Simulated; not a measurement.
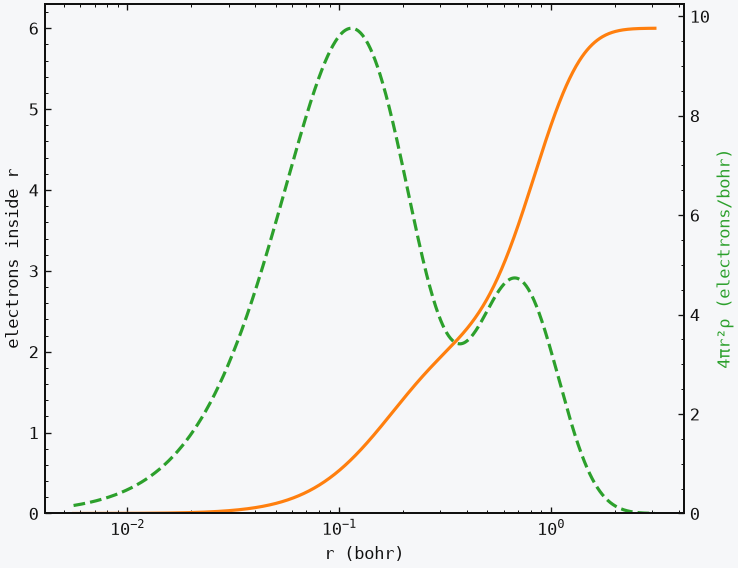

The F³⁺ ion in the configuration [He] 2s2 2p2 (high spin). Computed with the in-house radial solver: non-relativistic Kohn-Sham, Wu-Cohen GGA, spin-polarised, spherical densities, point nucleus.

```
Z 9
configuration [He] 2s2 2p2 3s0 3p0 3d0
relativity non-relativistic
functional wc,pbe
spin polarised
nucleus point
```

Launched within a batch that task.json describes:
```bash
python run_ks.py task.json out
```

The plot shows the number of electrons inside radius r (solid) and the radial density 4πr²ρ (dashed).

> Read the plot.

The count levels off at 6 electrons. Half of them lie within 0.579 bohr, 90 % within 1.23 bohr and 99 % within 1.90 bohr. The radial density has a minimum at 0.371 bohr, where the count stands at 2.2; this parts the shells that the density resolves.

The run behind this took 0.07 s of wall time on one thread (processor not recorded).
